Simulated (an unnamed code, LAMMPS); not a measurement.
**What do other settings change for 33Li2O-67Al2O3 (mol %) with crystalline order left by the classical run (65 atoms)?**

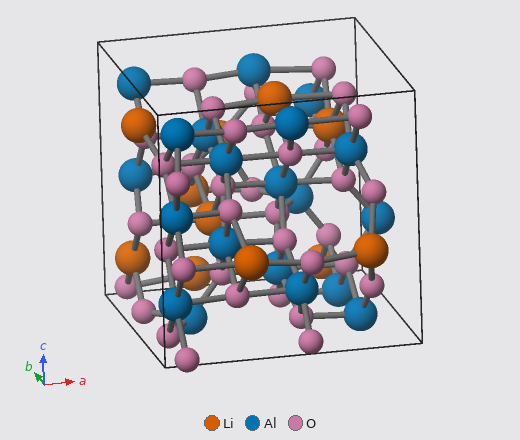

The cell (lithium orange, aluminium blue, oxygen pink). Some periodic images of atoms are drawn too.

Density of this cell: 3.43 g/cm³. The cell holds 65 atoms: 10 Li, 20 Al and 35 O. Its edges and angles: a = 8.274 Å, b = 8.274 Å, c = 8.274 Å, α = 90.0°, β = 90.0°, γ = 90.0°. 65 atoms (10 Li, 20 Al, 35 O) placed at random at 2.94 g/cm³, melted at 4000 K for 10 ps at fixed volume with the Morse and Coulomb pair potential with partial charges (Pedone, Malavasi, Menziani, Cormack and Segre, J. Phys. Chem. B 110, 11780 (2006)). Quenched from 4000 K to 300 K at 50 K/ps and fixed volume, held 10 ps at zero pressure.

Geometry: as in the input.

Reference run: Kohn-Sham DFT, PBE, PAW (set soft_2), plane waves (unnamed code), cutoff 420 eV, Γ point, gaussian smearing of 0.025 eV.

- r.m.s. force component: 0.8297 eV/Å
- pressure: 7.281 GPa
- gap (highest filled to lowest empty level): 4.283 eV
- SCF cycles: 9
- time: 12 s on 4 threads of Arm Neoverse N1, shared host

Variants, in no order:
A. functional revPBE
B. norm-conserving potentials (1240 eV)
C. support functions high
D. functional HSE06

**Question.** Rank the variants by how far their forces lie from the reference's, least first.

C, B, A, D.

```csv
variant,"Δ force, r.m.s. (meV/Å)",share of r.m.s. force (%)
C. support functions high,0.753,0.0907
B. norm-conserving potentials (1240 eV),10.9,1.32
A. functional revPBE,31.1,3.75
D. functional HSE06,92.7,11.2
```

[Logs are printed without paths, hosts, clocks, repeated set-up lines and the standing remarks that a program may print on its own settings, such as how far it seeks lower states.]

[Hosts, paths, dates, database ids (printed as entryN), source tags and the programs' standing remarks are cut or masked in the printed files.]
